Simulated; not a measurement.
**SiPN (triplet): one geometry, many settings**

Aim: run SiPN (triplet) at one geometry under a spread of methods and options, and see what each costs and gives.

Program: an electronic-structure code, Gaussian basis. Level of theory: the settings change from run to run. These are calculated values, not measurements.

16 further runs of the same task are left out: 10 that didn't finish, 6 set aside as unsound or not needed.

### 1 What is computed

The geometry is a PBE0/def2-TZVP stationary point (not a proven minimum) of the parent state, kept for this charge and spin.

3 atoms, charge 0, spin multiplicity 3.

Atoms are counted from 1 here; the program's logs count them from 0.

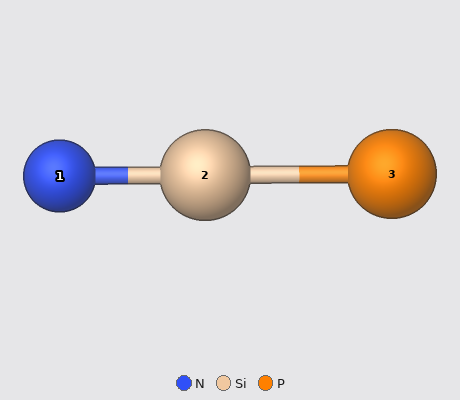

The structure; nitrogen blue, silicon light orange, phosphorus orange; atoms are numbered from 1 in the order of the file.

As a file:

| atom | x (Å) | y (Å) | z (Å) |
| --- | --- | --- | --- |
| N1 | 0.0000 | 0.0000 | 1.7596 |
| Si2 | 0.0000 | 0.0000 | 0.1513 |
| P3 | 0.0000 | 0.0000 | -1.9109 |

### 2 BCCD on UHF/cc-pVDZ

in.yaml

```yaml
crystal:
  periodic: [false, false, false]
  atoms:
    - {symbol: N, position_ang: [0.000000, 0.000000, 1.759600]}
    - {symbol: Si, position_ang: [0.000000, 0.000000, 0.151300]}
    - {symbol: P, position_ang: [0.000000, 0.000000, -1.910900]}
basis:
  gaussian: {orbitals: cc-pVDZ}
magnetization: {spin_polarized: true, initial_magnetization: 2}
correlation: {method: bccd, electrons: outside_noble_gas}
accuracy: high
```

Launch:

```sh
$ dft run in.yaml --threads 1 --pin off --events-out ev --progress --plain --max-ram 2393MiB
```

What it wrote:

```text
Functional definition: HF
  name "HF"
  cite "Fock, Z. Phys. 61, 126 (1930) doi:10.1007/BF01340294"
  parent pbe
  exchange = exact_x
  correlation = 0
988 factors; integrals over basis functions are off by at most 3.9e-9 eV
mean field evaluation 1: about -18603.8376 eV, gradient 3.5e1 eV
mean field evaluation 2: about -18603.8524 eV, gradient 3.5e1 eV
mean field evaluation 4: about -18611.2122 eV, gradient 4.9e0 eV
mean field evaluation 8: about -18612.8769 eV, gradient 7.8e-1 eV
mean field evaluation 16: about -18612.8968 eV, gradient 1.3e-8 eV
mean field evaluation 32: about -18611.2516 eV, gradient 6.7e-6 eV
mean field evaluation 64: about -18612.8944 eV, gradient 2.4e-1 eV
mean field evaluation 96: about -18611.7365 eV, gradient 6.0e0 eV
mean field evaluation 128: about -18608.0714 eV, gradient 4.0e0 eV
mean field evaluation 160: about -18611.5524 eV, gradient 8.5e-1 eV
mean field evaluation 192: about -18611.4542 eV, gradient 1.0e0 eV
mean field evaluation 224: about -18611.3608 eV, gradient 1.4e0 eV
mean field evaluation 256: about -18611.8753 eV, gradient 2.3e0 eV
mean field evaluation 288: about -18610.5204 eV, gradient 3.6e0 eV
mean field evaluation 320: about -18610.9021 eV, gradient 3.3e-2 eV
mean field evaluation 352: about -18609.0638 eV, gradient 5.7e-3 eV
mean field evaluation 384: about -18611.5088 eV, gradient 2.5e-3 eV
mean field evaluation 416: about -18611.8778 eV, gradient 3.1e0 eV
mean field evaluation 448: about -18611.0003 eV, gradient 1.2e0 eV
mean field evaluation 480: about -18611.1700 eV, gradient 5.2e-1 eV
mean field evaluation 512: about -18611.1076 eV, gradient 2.9e-1 eV
mean field evaluation 544: about -18608.4682 eV, gradient 1.1e0 eV
mean field evaluation 576: about -18609.1430 eV, gradient 1.8e0 eV
mean field evaluation 608: about -18607.8118 eV, gradient 2.9e0 eV
mean field evaluation 640: about -18606.4157 eV, gradient 1.9e1 eV
mean field evaluation 672: about -18610.7815 eV, gradient 1.3e0 eV
mean field evaluation 704: about -18610.9022 eV, gradient 2.7e-2 eV
mean field evaluation 736: about -18612.6991 eV, gradient 1.0e0 eV
mean field evaluation 768: about -18611.5088 eV, gradient 1.1e-3 eV
mean field -18612.89679265 eV, -684.0113408553 hartree, gradient 3.4e-8 eV, S^2 2.819067; 14 other end points of the search recorded, 0 dependent functions left out
determinant -18612.89679265 eV, -684.0113408553 hartree, with singles and doubles -18621.93212209 eV, -684.3433830878 hartree
determinant -18611.50879374 eV, -683.9603328362 hartree, with singles and doubles -18620.53347850 eV, -684.2919838839 hartree
determinant -18611.25155531 eV, -683.9508794982 hartree, with singles and doubles -18621.07714839 eV, -684.3119633838 hartree
determinant -18610.90224878 eV, -683.9380427200 hartree, with singles and doubles -18620.08203365 eV, -684.2753935916 hartree
determinant -18609.76327342 eV, -683.8961861474 hartree, with singles and doubles -18619.68320454 eV, -684.2607368922 hartree
11 core orbitals not correlated: weight in the atoms' cores, before any rotation towards them, 1.000 or more for the frozen orbitals, at most 0.000 for the correlated occupied ones
reference -18612.89679265 eV, -684.0113408553 hartree; 8, 6 occupied and 31, 33 virtual orbitals, 988 factors
second order -7.39001463 eV of doubles, -0.00000000 eV of singles
cycle   1  -8.88908281 eV  change    1.5e-1 eV  update   6.4e-2
cycle   2  -8.97844825 eV  change   -8.9e-2 eV  update   2.2e-2
cycle   3  -8.96584283 eV  change    1.3e-2 eV  update   1.4e-2
cycle   4  -8.94807981 eV  change    1.8e-2 eV  update   1.1e-2
cycle   5  -8.94250238 eV  change    5.6e-3 eV  update   7.6e-3
cycle   6  -8.93986400 eV  change    2.6e-3 eV  update   4.5e-3
cycle   7  -8.93792569 eV  change    1.9e-3 eV  update   2.6e-3
cycle   8  -8.93745908 eV  change    4.7e-4 eV  update   1.4e-3
cycle   9  -8.93748262 eV  change   -2.4e-5 eV  update   6.9e-4
cycle  10  -8.93740501 eV  change    7.8e-5 eV  update   3.6e-4
cycle  11  -8.93744963 eV  change   -4.5e-5 eV  update   1.6e-4
cycle  12  -8.93741859 eV  change    3.1e-5 eV  update   6.6e-5
cycle  13  -8.93737581 eV  change    4.3e-5 eV  update   2.6e-5
cycle  14  -8.93735533 eV  change    2.0e-5 eV  update   1.3e-5
cycle  15  -8.93735949 eV  change   -4.2e-6 eV  update   7.4e-6
cycle  16  -8.93735622 eV  change    3.3e-6 eV  update   4.1e-6
cycle  17  -8.93735614 eV  change    8.2e-8 eV  update   1.8e-6
cycle  18  -8.93735612 eV  change    2.0e-8 eV  update   7.4e-7
cycle  19  -8.93735488 eV  change    1.2e-6 eV  update   4.1e-7
cycle  20  -8.93735466 eV  change    2.2e-7 eV  update   1.7e-7
cycle  21  -8.93735444 eV  change    2.2e-7 eV  update   8.3e-8
cycle  22  -8.93735419 eV  change    2.5e-7 eV  update   1.1e-7
cycle  23  -8.93735417 eV  change    2.8e-8 eV  update   4.9e-8
cycle  24  -8.93735412 eV  change    4.9e-8 eV  update   2.4e-8
cycle  25  -8.93735412 eV  change   -7.4e-9 eV  update   1.4e-8
cycle  26  -8.93735413 eV  change   -2.4e-9 eV  update   8.2e-9
cycle  27  -8.93735414 eV  change   -1.0e-8 eV  update   5.9e-9
cycle  28  -8.93735414 eV  change   -2.5e-9 eV  update   4.2e-9
cycle  29  -8.93735414 eV  change   -2.5e-9 eV  update   3.1e-9
cycle  30  -8.93735414 eV  change   5.6e-10 eV  update   2.4e-9
cycle  31  -8.93735414 eV  change   4.6e-10 eV  update   1.6e-9
WARN: the results are in doubt because among natural orbitals full CI differs from the method by -0.230 eV
Total energy: -18621.83414679 eV, -684.3397825620 hartree
In doubt: among natural orbitals full CI differs from the method by -0.230 eV
```

Run time: 19 s. Hardware: 1 thread of Arm Neoverse V2, shared host.

From the report: ⟨S²⟩ of the determinant 2.819 (pure triplet: 2.00); correlation -8.9374 eV; largest double amplitude 0.09. The determinant is far from a pure spin state, so its energy mixes those of several spin states (harmless only where they are near-degenerate, as at dissociation). Mind the lines of doubt at the end of the log.

### 3 CCSDT on ROHF/6-31G

in.yaml

```yaml
crystal:
  periodic: [false, false, false]
  atoms:
    - {symbol: N, position_ang: [0.000000, 0.000000, 1.759600]}
    - {symbol: Si, position_ang: [0.000000, 0.000000, 0.151300]}
    - {symbol: P, position_ang: [0.000000, 0.000000, -1.910900]}
basis:
  gaussian: {orbitals: 6-31G}
magnetization: {spin_polarized: false, initial_magnetization: 2}
correlation: {method: ccsdt, electrons: outside_noble_gas}
scf: {omitted_lower_state_checks: [cluster_reference]}
```

Same command.

What it wrote:

```text
Functional definition: HF
  name "HF"
  cite "Fock, Z. Phys. 61, 126 (1930) doi:10.1007/BF01340294"
  parent pbe
  exchange = exact_x
  correlation = 0
these checks for a lower state are left out or cut short: cluster_reference
712 factors; integrals over basis functions are off by at most 4.9e-8 eV
mean field evaluation 1: about -18599.4529 eV, gradient 4.9e1 eV
mean field evaluation 2: about -18599.5488 eV, gradient 4.9e1 eV
mean field evaluation 4: about -18606.2996 eV, gradient 1.7e1 eV
mean field evaluation 8: about -18607.8849 eV, gradient 7.9e-1 eV
mean field evaluation 16: about -18607.9094 eV, gradient 2.1e-6 eV
mean field evaluation 32: about -18603.7996 eV, gradient 2.6e1 eV
mean field evaluation 64: about -18602.1402 eV, gradient 2.8e1 eV
mean field evaluation 96: about -18606.6594 eV, gradient 8.4e-6 eV
mean field evaluation 128: about -18607.4407 eV, gradient 2.0e0 eV
mean field evaluation 160: about -18608.0904 eV, gradient 1.6e0 eV
mean field evaluation 192: about -18604.5222 eV, gradient 2.6e1 eV
mean field evaluation 224: about -18602.4485 eV, gradient 2.5e0 eV
mean field evaluation 256: about -18607.4269 eV, gradient 8.3e-1 eV
mean field -18608.23444182 eV, -683.8400026225 hartree, gradient 3.7e-6 eV, S^2 2.000000; 18 other end points of the search recorded, 0 dependent functions left out
11 core orbitals not correlated: weight in the atoms' cores, before any rotation towards them, 1.000 or more for the frozen orbitals, at most 0.000 for the correlated occupied ones
reference -18608.23444182 eV, -683.8400026225 hartree; 8, 6 occupied and 16, 18 virtual orbitals, 712 factors
second order -5.49143270 eV of doubles, -0.10023873 eV of singles
cycle   1  -5.55507064 eV  change    4.6e-2 eV  update   2.0e-1
cycle   2  -6.16823988 eV  change   -6.1e-1 eV  update   1.2e-1
cycle   3  -6.80261109 eV  change   -6.3e-1 eV  update   9.3e-2
cycle   4  -6.92963842 eV  change   -1.3e-1 eV  update   6.2e-2
cycle   5  -6.96478934 eV  change   -3.5e-2 eV  update   4.8e-2
cycle   6  -7.10365399 eV  change   -1.4e-1 eV  update   3.0e-2
cycle   7  -7.13776367 eV  change   -3.4e-2 eV  update   1.5e-2
cycle   8  -7.14850689 eV  change   -1.1e-2 eV  update   1.0e-2
cycle   9  -7.17373595 eV  change   -2.5e-2 eV  update   5.6e-3
cycle  10  -7.17295115 eV  change    7.8e-4 eV  update   2.8e-3
cycle  11  -7.17224853 eV  change    7.0e-4 eV  update   1.7e-3
cycle  12  -7.17483610 eV  change   -2.6e-3 eV  update   1.1e-3
cycle  13  -7.17394462 eV  change    8.9e-4 eV  update   6.9e-4
cycle  14  -7.17382629 eV  change    1.2e-4 eV  update   4.4e-4
cycle  15  -7.17410133 eV  change   -2.8e-4 eV  update   2.5e-4
cycle  16  -7.17411979 eV  change   -1.8e-5 eV  update   1.5e-4
cycle  17  -7.17413557 eV  change   -1.6e-5 eV  update   8.4e-5
cycle  18  -7.17412388 eV  change    1.2e-5 eV  update   4.4e-5
cycle  19  -7.17410709 eV  change    1.7e-5 eV  update   2.6e-5
cycle  20  -7.17410711 eV  change   -1.9e-8 eV  update   1.7e-5
cycle  21  -7.17409921 eV  change    7.9e-6 eV  update   9.4e-6
cycle  22  -7.17409829 eV  change    9.2e-7 eV  update   5.5e-6
cycle  23  -7.17409730 eV  change    1.0e-6 eV  update   3.1e-6
cycle  24  -7.17409877 eV  change   -1.5e-6 eV  update   2.0e-6
cycle  25  -7.17410002 eV  change   -1.2e-6 eV  update   1.1e-6
cycle  26  -7.17410094 eV  change   -9.2e-7 eV  update   6.3e-7
Total energy: -18615.40854276 eV, -684.1036459692 hartree
Checks for a lower state left out: cluster_reference
```

It took 6 s on 1 thread of Arm Neoverse V2, shared host.

From the report: correlation -7.1741 eV; T1 0.144; largest double amplitude 0.16.

### 4 NEVPT2(10,8)/6-31G

Changes to in.yaml since step 3:

```diff
@@ -9,3 +9,3 @@
 magnetization: {spin_polarized: false, initial_magnetization: 2}
-correlation: {method: ccsdt, electrons: outside_noble_gas}
-scf: {omitted_lower_state_checks: [cluster_reference]}
+correlation: {method: sc_nevpt2, electrons: outside_noble_gas, active_space: {window: {electrons: 10, orbitals: 8}}}
+scf: {lower_state_search: off}
```

Launched as before.

What it wrote:

```text
Functional definition: HF
  name "HF"
  cite "Fock, Z. Phys. 61, 126 (1930) doi:10.1007/BF01340294"
  parent pbe
  exchange = exact_x
  correlation = 0
these checks for a lower state are left out or cut short: stability, starts, cluster_reference, orbital_swaps, neighbouring_geometries, increment
412 factors; integrals over basis functions are off by at most 8.7e-5 eV
mean field evaluation 1: about -18599.4644 eV, gradient 4.9e1 eV
mean field evaluation 2: about -18599.5525 eV, gradient 4.9e1 eV
mean field evaluation 4: about -18606.3038 eV, gradient 1.7e1 eV
mean field evaluation 8: about -18607.8859 eV, gradient 7.9e-1 eV
mean field evaluation 16: about -18607.9092 eV, gradient 1.7e-6 eV
mean field -18607.90919617 eV, -683.8280500655 hartree, gradient 1.8e-6 eV, S^2 2.000000; 0 other end points of the search recorded, 0 dependent functions left out
reference -18607.90919617 eV, -683.8280500655 hartree; 19, 17 occupied and 16, 18 virtual orbitals, 412 factors
state -18611.12764258 eV, -683.9463257892 hartree
state -18611.12764258 eV, -683.9463257892 hartree; corrected -18614.55831968 eV, -684.0724008475 hartree
Total energy: -18614.55831968 eV, -684.0724008475 hartree
Checks for a lower state left out: stability, starts, cluster_reference, orbital_swaps, neighbouring_geometries, increment
```

It took 4.3 s on 1 thread of Arm Neoverse V2, shared host.

From the report: 770 determinants; active occupations 2.00, 1.99, 1.87, 1.87, 1.01, 1.01, 0.13, 0.13.

### 5 CASSCF(2,4)/cc-pVDZ

in.yaml

```yaml
crystal:
  periodic: [false, false, false]
  atoms:
    - {symbol: N, position_ang: [0.000000, 0.000000, 1.759600]}
    - {symbol: Si, position_ang: [0.000000, 0.000000, 0.151300]}
    - {symbol: P, position_ang: [0.000000, 0.000000, -1.910900]}
basis:
  gaussian: {orbitals: cc-pVDZ}
magnetization: {spin_polarized: false, initial_magnetization: 2}
correlation: {active_space: {window: {electrons: 2, orbitals: 4}}}
accuracy: high
output: {forces: true}
```

The command is unchanged.

What it wrote:

```text
Functional definition: HF
  name "HF"
  cite "Fock, Z. Phys. 61, 126 (1930) doi:10.1007/BF01340294"
  parent pbe
  exchange = exact_x
  correlation = 0
988 factors; integrals over basis functions are off by at most 3.9e-9 eV
mean field evaluation 1: about -18602.7505 eV, gradient 4.9e1 eV
mean field evaluation 2: about -18602.7646 eV, gradient 4.9e1 eV
mean field evaluation 4: about -18609.4504 eV, gradient 1.7e1 eV
mean field evaluation 8: about -18610.9872 eV, gradient 3.3e-1 eV
mean field evaluation 16: about -18610.9918 eV, gradient 7.5e-8 eV
mean field evaluation 32: about -18609.7599 eV, gradient 2.2e-6 eV
mean field evaluation 64: about -18611.3342 eV, gradient 4.5e0 eV
mean field evaluation 96: about -18611.3489 eV, gradient 2.7e-3 eV
mean field evaluation 128: about -18610.1947 eV, gradient 7.2e-6 eV
mean field evaluation 160: about -18609.9247 eV, gradient 7.3e0 eV
mean field evaluation 192: about -18611.3459 eV, gradient 1.0e-2 eV
mean field evaluation 224: about -18606.6913 eV, gradient 1.0e1 eV
mean field evaluation 256: about -18560.5440 eV, gradient 1.1e2 eV
mean field -18611.83886629 eV, -683.9724627787 hartree, gradient 2.1e-8 eV, S^2 2.000000; 20 other end points of the search recorded, 0 dependent functions left out
reference -18611.83886629 eV, -683.9724627787 hartree; 19, 17 occupied and 31, 33 virtual orbitals, 988 factors
state -18611.86681481 eV, -683.9734898680 hartree
the calculation of the forces begins
Total energy: -18611.86681481 eV, -683.9734898680 hartree
Atom 0 at     0.000000     0.000000     1.759600 Å, force     0.000000    -0.000000     0.608919 eV/Å
Atom 1 at     0.000000     0.000000     0.151300 Å, force    -0.000000    -0.000000    -0.870009 eV/Å
Atom 2 at     0.000000     0.000000    -1.910900 Å, force    -0.000000     0.000000     0.261089 eV/Å
Dipole moment:    -0.000000    -0.000000    -0.385169 e Å
```

It took 32 s on 1 thread of Arm Neoverse V2, shared host.

From the report: 16 determinants; active occupations 1.00, 1.00, 0.00, 0.00.

[end of part 1 of 2]
